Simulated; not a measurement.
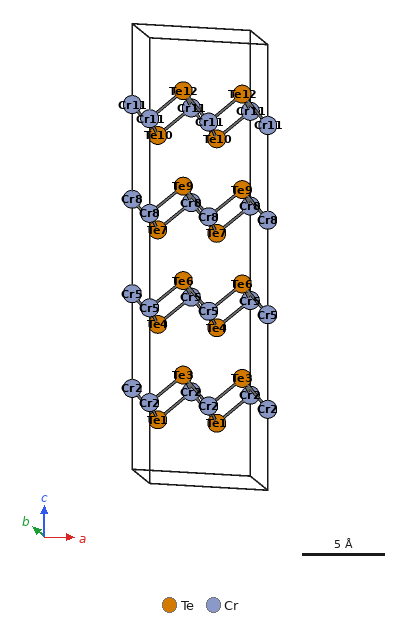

*The structure as given in the input (ball-and-stick view of the 2 × 1 repeat of the cell, with the vacuum cut short, seen slightly off an axis; atoms are numbered from 1 in the order of the input).*

Near neighbours in the crystal (not all of them lie inside the picture): Te has 3 Cr at 2.66 to 2.69 Å; Cr has 6 Te at 2.66 to 2.69 Å.

**Geometry relaxation of CrTe2 (part 1 of 3)**

CrTe2 (slab, 12 atoms in the cell), computed with DFT LDA, scalar-relativistic, plane waves, PAW, spin-polarised.

The structure derives from a Materials Project entry. Figures and captions count atoms from 1; the log counts them from 0 in places.

The input
```yaml
crystal:
  lattice:
    - [3.7214934807, 0.0, 0.0]
    - [-1.8607467403, 3.2229078943, 0.0]
    - [0.0, 0.0, 67.8249978445]
  atoms:
    - { symbol: Te, position: [0.3333333333, 0.6666666667, 0.3438718179], spin: -0.14 }
    - { symbol: Cr, position: [0.0, 0.0, 0.3676684967], spin: 2.9 }
    - { symbol: Te, position: [0.6666666667, 0.3333333333, 0.3910291875], spin: -0.15 }
    - { symbol: Te, position: [0.3333333333, 0.6666666667, 0.4328582219], spin: -0.14 }
    - { symbol: Cr, position: [0.0, 0.0, 0.4559665551], spin: 2.82 }
    - { symbol: Te, position: [0.6666666667, 0.3333333333, 0.4790935481], spin: -0.14 }
    - { symbol: Te, position: [0.3333333333, 0.6666666667, 0.5209064519], spin: -0.14 }
    - { symbol: Cr, position: [0.0, 0.0, 0.5440334449], spin: 2.82 }
    - { symbol: Te, position: [0.6666666667, 0.3333333333, 0.5671417781], spin: -0.14 }
    - { symbol: Te, position: [0.3333333333, 0.6666666667, 0.6089708125], spin: -0.15 }
    - { symbol: Cr, position: [0.0, 0.0, 0.6323315033], spin: 2.9 }
    - { symbol: Te, position: [0.6666666667, 0.3333333333, 0.6561281821], spin: -0.14 }
  periodic: [true, true, false]
basis:
  ecutwfc: 420
kpoints:
  mp_grid: { grid: [12, 12, 1] }
hamiltonian:
  xc: lda
scf:
  occupations: { method: gaussian, width: 0.1 }
output:
  forces: true
  stress: true
  eigenvalues: true
  populations: true
  write_density: true
  write_potential: true
  elf: true
  volumetric_format: npy
magnetization:
  spin_polarized: true
relax:
  adjacent_minimum: "off"
  f_tol: 0.005
  max_steps: 50
  cell: { stress_2d_tol: 0.02 }
```

Machine: 8 threads of AMD EPYC (Zen 5), 32 GiB of memory available, shared host.

Launch command:
```bash
dft run input.yaml --threads 8 --pin off --max-ram 22528MiB --backend cpu --events-out ev --progress --plain --runs-dir out
```

Log
```
Engine: dft, x86_64-unknown-linux-gnu
Pseudopotentials: kind: paw
Pseudopotential: Te, paw, valence charge 16, recommended cutoff 420 eV (normal), Te.paw
Pseudopotential: Cr, paw, valence charge 14, recommended cutoff 420 eV (normal), Cr.paw
Functional definition: SPW92
  exchange = slater_x
  correlation = pw_c
Crystal: 12 atoms, lattice volume = 813.495 Å³
Basis set: ecut = 420 eV, 15995 PW (Γ)
Bands: 118, of which v1, the nominal top of the filled ones, is band 92 counted from 1 (91 counted from 0)
Symmetry: 12 space group operations
Space group: P-3m1 (ITA 164), of the structure as read, at distance tolerance 9.3e-5 Å
Magnetic group: BNS 164.85 (UNI 1315), of the structure as read, at distance tolerance 9.3e-5 Å
k-points: 19 of 144
Non-local potential: Te, projectors of the file, l = 0: 2, l = 1: 2, l = 2: 2, l = 3: 2
Non-local potential: Cr, projectors of the file, l = 0: 3, l = 1: 2, l = 2: 3, l = 3: 1
PAW form: soft (Blöchl's): semilocal exchange-correlation on the pseudo side does not see the compensation charge
PAW frozen core: Te, regenerated for the run's functional, and the local potential with it (the file was generated under x = pbe(κ = 0.804, μ = 0.2195149727645171), c = pbe(β = 0.06672455060314922))
PAW frozen core: Cr, regenerated for the run's functional, and the local potential with it (the file was generated under x = pbe(κ = 0.804, μ = 0.2195149727645171), c = pbe(β = 0.06672455060314922))
PAW one-centre angular grid: Te, 590 points (default); XC on 64 Gauss nodes
PAW one-centre angular grid: Cr, 590 points (default); XC on 64 Gauss nodes
Initial density: superposition of atomic densities (neutral atoms: chi_scale 0, normalization atom)
Starting moments: Σ|m| = 12.58 μB on 12 of 12 sites
Initial wavefunctions: pseudopotential atomic-orbital guess
Functional: x = slater, c = lda
SCF iter   1: F=—  HF=-67913.476531 eV  |F-HF|=—  |Δ(HF+E_count)|=         —  Δρ=2.56e-2 (↑2.56e-2 ↓1.79e-2)  dr2=1.46e1  dr2_m=3.86e-1  M=9.001 μB ∫|m|=11.086 μB  β_m=0.30  ethr=3.10e-3  ⟨swp⟩=15.1  Hψ=28040  notcnv=0  defer=70
Mixer restart at iter 1: flushing history
preconditioner: auto → LDOS  [metal: Δε(μ)=0.017 eV  Ē_g=7.952 eV  σ=0.100 eV  W_gap=0.09  n_scr=158 (ndim 8)  ℏωp=11.0 eV  f_vac=0.631  D(μ)=7.42/eV (n_scr^D=26)]
spin=Collinear: LDOS preconditioning applied to the charge; magnetization (m = ρ↑ − ρ↓) channel mixes plain (no charge-response kernel on spin).
SCF iter   2: F=—  HF=-67910.677520 eV  |F-HF|=—  |Δ(HF+E_count)|=    2.80e0  Δρ=1.12e-2 (↑1.04e-2 ↓1.12e-2)  dr2=3.50e0  dr2_m=1.60e-1  M=9.181 μB ∫|m|=11.400 μB  β_m=0.42  ethr=3.10e-3  ⟨swp⟩=3.5  Hψ=9535  notcnv=0  defer=580
SCF iter   3: F=—  HF=-67910.323269 eV  |F-HF|=—  |Δ(HF+E_count)|=   3.54e-1  Δρ=4.82e-3 (↑3.41e-3 ↓4.82e-3)  dr2=1.94e-1  dr2_m=9.19e-2  M=9.290 μB ∫|m|=11.729 μB  β_m=0.58  ethr=1.90e-3  ⟨swp⟩=3.0  Hψ=6521  notcnv=0  defer=580
SCF iter   4: F=—  HF=-67910.371491 eV  |F-HF|=—  |Δ(HF+E_count)|=         —  Δρ=2.83e-3 (↑2.83e-3 ↓2.50e-3)  dr2=1.49e-2  dr2_m=5.10e-2  M=9.411 μB ∫|m|=12.309 μB  β_m=0.58  ethr=1.06e-4  ⟨swp⟩=3.3  Hψ=9239  notcnv=0  defer=577
SCF iter   5: F=—  HF=-67910.365437 eV  |F-HF|=—  |Δ(HF+E_count)|=   6.05e-3  Δρ=1.41e-3 (↑1.41e-3 ↓9.29e-4)  dr2=2.98e-3  dr2_m=9.95e-3  M=9.416 μB ∫|m|=12.372 μB  β_m=0.78  ethr=8.10e-6  ⟨swp⟩=3.2  Hψ=8750  notcnv=0  defer=576
SCF iter   6: F=—  HF=-67910.363239 eV  |F-HF|=—  |Δ(HF+E_count)|=   2.20e-3  Δρ=2.07e-4 (↑2.07e-4 ↓1.31e-4)  dr2=1.01e-3  dr2_m=6.47e-5  M=9.404 μB ∫|m|=12.384 μB  β_m=0.64  ethr=1.62e-6  ⟨swp⟩=3.0  Hψ=8318  notcnv=0  defer=576
SCF iter   7: F=—  HF=-67910.362923 eV  |F-HF|=—  |Δ(HF+E_count)|=   3.16e-4  Δρ=4.01e-5 (↑3.34e-5 ↓4.01e-5)  dr2=1.79e-5  dr2_m=5.71e-6  M=9.404 μB ∫|m|=12.383 μB  β_m=0.67  ethr=5.47e-7  ⟨swp⟩=3.3  Hψ=9124  notcnv=0  defer=576
SCF iter   8: F=—  HF=-67910.362936 eV  |F-HF|=—  |Δ(HF+E_count)|=   1.27e-5  Δρ=1.28e-5 (↑1.28e-5 ↓8.46e-6)  dr2=1.22e-6  dr2_m=6.13e-7  M=9.404 μB ∫|m|=12.383 μB  β_m=0.69  ethr=9.71e-9  ⟨swp⟩=3.8  Hψ=9372  notcnv=0  defer=576
SCF iter   9: F=—  HF=-67910.362937 eV  |F-HF|=—  |Δ(HF+E_count)|=   1.07e-6  Δρ=4.19e-6 (↑4.19e-6 ↓3.69e-6)  dr2=3.23e-7  dr2_m=7.08e-8  M=9.404 μB ∫|m|=12.383 μB  β_m=0.62  ethr=6.62e-10  ⟨swp⟩=3.2  Hψ=8676  notcnv=0  defer=576
SCF iter  10: F=—  HF=-67910.362937 eV  |F-HF|=—  |Δ(HF+E_count)|=   1.50e-8  Δρ=1.14e-6 (↑1.14e-6 ↓1.10e-6)  dr2=4.86e-8  dr2_m=4.35e-9  M=9.404 μB ∫|m|=12.383 μB  β_m=0.74  ethr=1.75e-10  ⟨swp⟩=2.5  Hψ=6905  notcnv=0  defer=576
iter 11 did not close the SCF: its close was put off for the exchange–correlation potential of the local minority spin (scf_convergence_deferred on its scf_iter line)
SCF iter  11: F=-67910.362937 eV  HF=-67910.362937 eV  |F-HF|=5.94e-9  |Δ(HF+E_count)|=   1.29e-8  Δρ=4.02e-7 (↑4.02e-7 ↓2.11e-7)  dr2=5.71e-9  dr2_m=2.08e-10  M=9.404 μB ∫|m|=12.383 μB  β_m=0.71  ethr=2.64e-11  ⟨swp⟩=26.9  Hψ=46350  notcnv=0
iter 12 did not close the SCF: its close was put off for an unfilled level that stood over its bar (scf_convergence_deferred on its scf_iter line)
SCF iter  12: F=-67910.362937 eV  HF=-67910.362937 eV  |F-HF|=3.96e-9  |Δ(HF+E_count)|=   1.86e-9  Δρ=2.09e-7 (↑2.09e-7 ↓7.62e-8)  dr2=1.09e-9  dr2_m=5.29e-11  M=9.404 μB ∫|m|=12.383 μB  β_m=0.68  ethr=3.10e-12  ⟨swp⟩=7.6  Hψ=24479  notcnv=0
iter 13 did not close the SCF: its close was put off for an unfilled level that stood over its bar (scf_convergence_deferred on its scf_iter line)
SCF iter  13: F=-67910.362937 eV  HF=-67910.362937 eV  |F-HF|=2.33e-10  |Δ(HF+E_count)|=   1.16e-9  Δρ=5.01e-8 (↑5.01e-8 ↓2.03e-8)  dr2=1.34e-10  dr2_m=3.64e-12  M=9.404 μB ∫|m|=12.383 μB  β_m=0.64  ethr=1.00e-12  ⟨swp⟩=6.6  Hψ=21051  notcnv=0
SCF iter  14: F=-67910.362937 eV  HF=-67910.362937 eV  |F-HF|=2.33e-10  |Δ(HF+E_count)|=   1.28e-9  Δρ=2.01e-8 (↑2.01e-8 ↓7.19e-9)  dr2=1.00e-11  dr2_m=5.94e-13  M=9.404 μB ∫|m|=12.383 μB  ethr=1.00e-12  ⟨swp⟩=5.7  Hψ=18533  notcnv=0
SCF 1 converged in 14 iterations: F = -67910.362937 eV  dr2 = 1.00e-11
  greatest PAW one-centre occupation: 1.000 electrons in one spin orbital (limit 2), on the Cr atom at site 7 (counted from 0), in its partial waves of l = 0
relax step   1: F+E_penalty+E_count = -67910.36293686 eV  Δ(F+E_penalty+E_count) = +0.000e0 eV  max|allowed force component| = 5.199e-1 eV/Å  Δτ_max = 0.0000 Å  P = -7.116 N/m  Ω = 813.495 Å³  fix = [c, alpha, beta]  reactions: c +0.000 N/m  (14 SCF iters, dr2 threshold 1.00e-7 eV, accepted)
Crystal: 12 atoms, lattice volume = 793.141 Å³
Basis set: ecut = 420 eV, 15491 PW (Γ)
Initial density: handed on by an earlier stage of this run
Starting moments: Σ|m| = 12.58 μB on 12 of 12 sites; this step starts from the density that it was given
Initial wavefunctions: those handed on with the density
iter 1 solved again at ethr=4.79e-5 eV; its pass at ethr=3.10e-3 eV (dr2=8.81e-2 eV) is discarded
SCF iter   1: F=—  HF=-67910.217444 eV  |F-HF|=—  |Δ(HF+E_count)|=         —  Δρ=4.63e-3 (↑4.63e-3 ↓4.00e-3)  dr2=9.20e-2  dr2_m=1.19e-1  M=9.207 μB ∫|m|=11.453 μB  β_m=0.30  ethr=4.79e-5  ⟨swp⟩=5.2  Hψ=25855  notcnv=0  defer=2
preconditioner: auto → LDOS  [metal: Δε(μ)=0.010 eV  Ē_g=7.963 eV  σ=0.100 eV  W_gap=0.06  n_scr=148 (ndim 8)  ℏωp=11.2 eV  f_vac=0.638  D(μ)=6.73/eV (n_scr^D=26)]
spin=Collinear: LDOS preconditioning applied to the charge; magnetization (m = ρ↑ − ρ↓) channel mixes plain (no charge-response kernel on spin).
SCF iter   2: F=—  HF=-67910.250647 eV  |F-HF|=—  |Δ(HF+E_count)|=   3.32e-2  Δρ=3.04e-3 (↑3.04e-3 ↓2.86e-3)  dr2=3.36e-2  dr2_m=5.62e-2  M=9.220 μB ∫|m|=11.460 μB  β_m=0.58  ethr=4.79e-5  ⟨swp⟩=2.4  Hψ=6307  notcnv=0  defer=1
SCF iter   3: F=—  HF=-67910.300701 eV  |F-HF|=—  |Δ(HF+E_count)|=   5.01e-2  Δρ=7.72e-4 (↑7.72e-4 ↓3.94e-4)  dr2=4.25e-3  dr2_m=1.94e-3  M=9.230 μB ∫|m|=11.428 μB  β_m=0.54  ethr=1.82e-5  ⟨swp⟩=3.2  Hψ=9763  notcnv=0  defer=25
SCF iter   4: F=—  HF=-67910.299775 eV  |F-HF|=—  |Δ(HF+E_count)|=   9.26e-4  Δρ=9.68e-5 (↑7.10e-5 ↓9.68e-5)  dr2=1.24e-4  dr2_m=2.39e-5  M=9.240 μB ∫|m|=11.438 μB  β_m=0.60  ethr=2.31e-6  ⟨swp⟩=3.0  Hψ=9039  notcnv=0  defer=28
SCF iter   5: F=—  HF=-67910.299964 eV  |F-HF|=—  |Δ(HF+E_count)|=   1.89e-4  Δρ=4.13e-5 (↑4.13e-5 ↓2.94e-5)  dr2=2.26e-5  dr2_m=6.05e-6  M=9.241 μB ∫|m|=11.434 μB  β_m=0.68  ethr=6.76e-8  ⟨swp⟩=4.0  Hψ=9889  notcnv=0  defer=38
SCF iter   6: F=—  HF=-67910.299998 eV  |F-HF|=—  |Δ(HF+E_count)|=   3.38e-5  Δρ=1.20e-5 (↑1.20e-5 ↓7.95e-6)  dr2=1.55e-6  dr2_m=3.90e-7  M=9.241 μB ∫|m|=11.433 μB  β_m=0.65  ethr=1.23e-8  ⟨swp⟩=3.1  Hψ=8111  notcnv=0  defer=46
SCF iter   7: F=—  HF=-67910.300000 eV  |F-HF|=—  |Δ(HF+E_count)|=   1.50e-6  Δρ=4.15e-6 (↑4.15e-6 ↓2.59e-6)  dr2=2.28e-7  dr2_m=3.85e-8  M=9.242 μB ∫|m|=11.433 μB  β_m=0.65  ethr=8.44e-10  ⟨swp⟩=3.3  Hψ=9287  notcnv=0  defer=51
iter 8 did not close the SCF: its close was put off until two iterations running show no level that it waits for move by more than its bar (scf_convergence_deferred on its scf_iter line)
SCF iter   8: F=-67910.300000 eV  HF=-67910.300000 eV  |F-HF|=1.26e-8  |Δ(HF+E_count)|=   1.69e-7  Δρ=1.44e-6 (↑1.44e-6 ↓7.45e-7)  dr2=1.54e-8  dr2_m=5.29e-9  M=9.242 μB ∫|m|=11.433 μB  β_m=0.78  ethr=1.24e-10  ⟨swp⟩=22.8  Hψ=47780  notcnv=0
iter 9 did not close the SCF: its close was put off until two iterations running show no level that it waits for move by more than its bar (scf_convergence_deferred on its scf_iter line)
SCF iter   9: F=-67910.300000 eV  HF=-67910.300000 eV  |F-HF|=3.64e-9  |Δ(HF+E_count)|=   2.23e-8  Δρ=3.95e-7 (↑3.95e-7 ↓2.74e-7)  dr2=5.31e-9  dr2_m=1.85e-10  M=9.242 μB ∫|m|=11.433 μB  β_m=0.69  ethr=8.36e-12  ⟨swp⟩=9.0  Hψ=28118  notcnv=0
SCF iter  10: F=-67910.300000 eV  HF=-67910.300000 eV  |F-HF|=2.33e-10  |Δ(HF+E_count)|=   2.53e-9  Δρ=1.51e-7 (↑1.51e-7 ↓7.38e-8)  dr2=5.16e-10  dr2_m=1.64e-11  M=9.242 μB ∫|m|=11.433 μB  ethr=2.89e-12  ⟨swp⟩=7.9  Hψ=26176  notcnv=0
SCF 2 converged in 10 iterations: F = -67910.300000 eV  dr2 = 5.16e-10
  greatest PAW one-centre occupation: 1.000 electrons in one spin orbital (limit 2), on the Cr atom at site 10 (counted from 0), in its partial waves of l = 0
relax step   2: F+E_penalty+E_count = -67910.29999992 eV  Δ(F+E_penalty+E_count) = +6.294e-2 eV  max|allowed force component| = 7.518e-1 eV/Å  Δτ_max = 0.1577 Å  P = +6.567 N/m  Ω = 793.141 Å³  energy of the carried Pulay correction = +2.659e-3 eV  fix = [c, alpha, beta]  (10 SCF iters, dr2 threshold 1.20e-6 eV, rejected (line search))
[... from here on the SCF iterations and repeated set-up lines of each step are left out, up to the last step ...]
SCF 3 converged in 15 iterations: F = -67910.495120 eV  dr2 = 2.51e-15
relax step   3: F+E_penalty+E_count = -67910.49511999 eV  Δ(F+E_penalty+E_count) = -1.322e-1 eV  max|allowed force component| = 8.342e-2 eV/Å  Δτ_max = 0.0764 Å  P = -0.916 N/m  Ω = 795.543 Å³  energy of the carried Pulay correction = +2.341e-3 eV  fix = [c, alpha, beta]  reactions: c -0.000 N/m  (15 SCF iters, accepted)
SCF 4 converged in 8 iterations: F = -67910.498232 eV  dr2 = 2.02e-7
relax step   4: F+E_penalty+E_count = -67910.49823170 eV  Δ(F+E_penalty+E_count) = -3.112e-3 eV  max|allowed force component| = 1.203e-2 eV/Å  Δτ_max = 0.0443 Å  P = +0.157 N/m  Ω = 794.004 Å³  energy of the carried Pulay correction = +2.544e-3 eV  fix = [c, alpha, beta]  reactions: c +0.000 N/m  (8 SCF iters, dr2 threshold 4.35e-7 eV, accepted)
SCF 5 converged in 5 iterations: F = -67910.498247 eV  dr2 = 3.08e-9
relax step   5: F+E_penalty+E_count = -67910.49824702 eV  Δ(F+E_penalty+E_count) = -1.532e-5 eV  max|allowed force component| = 9.034e-3 eV/Å  Δτ_max = 0.0006 Å  P = +0.146 N/m  Ω = 794.001 Å³  energy of the carried Pulay correction = +2.545e-3 eV  fix = [c, alpha, beta]  reactions: c +0.000 N/m  (5 SCF iters, dr2 threshold 9.04e-9 eV, accepted)
SCF 6 converged in 10 iterations: F = -67910.488730 eV  dr2 = 3.19e-9
relax step   6: F+E_penalty+E_count = -67910.48873015 eV  Δ(F+E_penalty+E_count) = +9.517e-3 eV  max|allowed force component| = 9.043e-2 eV/Å  Δτ_max = 0.0612 Å  P = +0.367 N/m  Ω = 794.531 Å³  energy of the carried Pulay correction = +2.475e-3 eV  fix = [c, alpha, beta]  (10 SCF iters, dr2 threshold 5.47e-9 eV, rejected (line search))
SCF 7 converged in 15 iterations: F = -67910.498335 eV  dr2 = 5.89e-14
relax step   7: F+E_penalty+E_count = -67910.49833548 eV  Δ(F+E_penalty+E_count) = -8.846e-5 eV  max|allowed force component| = 5.060e-3 eV/Å  Δτ_max = 0.0085 Å  P = +0.014 N/m  Ω = 794.866 Å³  energy of the carried Pulay correction = +2.431e-3 eV  fix = [c, alpha, beta]  reactions: c +0.000 N/m  (15 SCF iters, accepted)
SCF 8 converged in 7 iterations: F = -67910.498312 eV  dr2 = 1.41e-9
relax step   8: F+E_penalty+E_count = -67910.49831209 eV  Δ(F+E_penalty+E_count) = +2.340e-5 eV  max|allowed force component| = 8.994e-3 eV/Å  Δτ_max = 0.0019 Å  P = +0.000 N/m  Ω = 795.011 Å³  energy of the carried Pulay correction = +2.411e-3 eV  fix = [c, alpha, beta]  (7 SCF iters, dr2 threshold 1.60e-9 eV, rejected (line search))
SCF 9 converged in 10 iterations: F = -67910.498328 eV  dr2 = 3.85e-13
relax step   9: F+E_penalty+E_count = -67910.49832775 eV  Δ(F+E_penalty+E_count) = +7.731e-6 eV  max|allowed force component| = 3.313e-4 eV/Å  Δτ_max = 0.0009 Å  P = +0.003 N/m  Ω = 794.962 Å³  energy of the carried Pulay correction = +2.418e-3 eV  fix = [c, alpha, beta]  reactions: c +0.000 N/m  (10 SCF iters, accepted)
Initial wavefunctions: pseudopotential atomic-orbital guess (no wavefunctions were taken with the density)
iter 1 solved again at ethr=3.65e-7 eV; its pass at ethr=3.10e-3 eV (dr2=6.72e-4 eV) is discarded
```

The LDA cell relaxation behind this (12 atoms in its input) took 3.3 min on 8 threads of AMD EPYC 9R45 (Zen 5). The machine was shared, so the time is rough. The program was a development build.
